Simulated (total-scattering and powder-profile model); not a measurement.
# CrO₂: how vibrations blur the distances

CrO₂, orthorhombic, space group Cmcm (No. 63), with a = 2.922 Å, b = 9.509 Å and c = 9.767 Å (computed by DFT). G(r) was computed for neutrons from the same positions with three strengths of thermal motion, and cut at Q = 30 Å⁻¹.

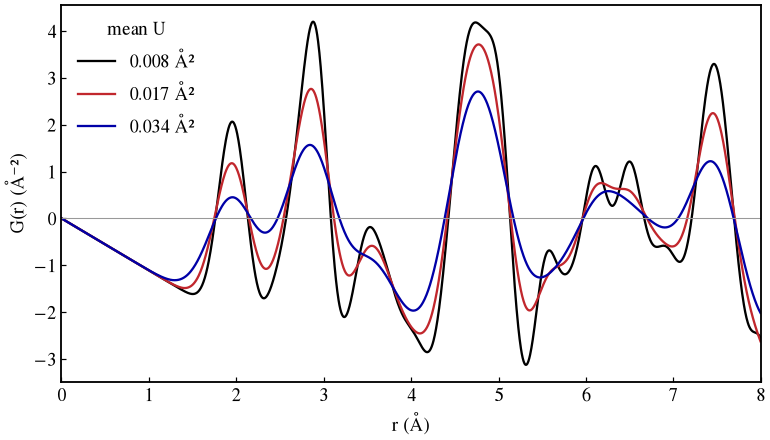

The highest peak shown, at 2.88 Å, sinks from 4.2 to 1.6 Å⁻² as the mean square displacement of the atoms (along one direction) goes from 0.008 to 0.034 Å². A pair's distance spreads by the displacements of both atoms, so its peak has the variance Uᵢ + Uⱼ; the number of pairs, and with it the area, stays. In this model the atoms move independently. Real neighbours move partly together, which keeps the first peaks sharper. The run says nothing on whether this crystal structure is the stable one.
